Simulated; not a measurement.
# Atomic motion in the optical modes of CrCuO₂

CrCuO₂ (space group R3̄m, No. 166); a = 2.990 Å and c = 17.030 Å. The arrows show how the atoms move in one of the vibrations at the zone centre; half a period later all arrows turn round. Modes computed with PBEsol+U by linear response (a plane-wave cutoff of 420 eV and 9 × 9 × 9 k-points), at the computed lattice constants.

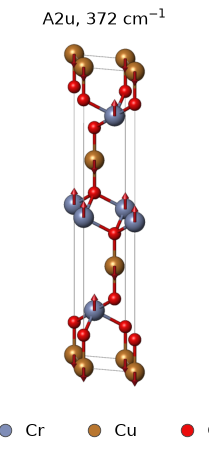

The A2u mode at 372 cm⁻¹: Cr has 53 % of the kinetic energy.

The run is spin-polarised and ferromagnetic; other magnetic orders weren't compared here.

Measured cost: 9.2 min on 4 threads of Arm Neoverse N1, shared host (DFPT phonons, PBEsol+U, spin-polarised, CrCuO2, 4 atoms, k-mesh 9×9×9, cutoff 420 eV).
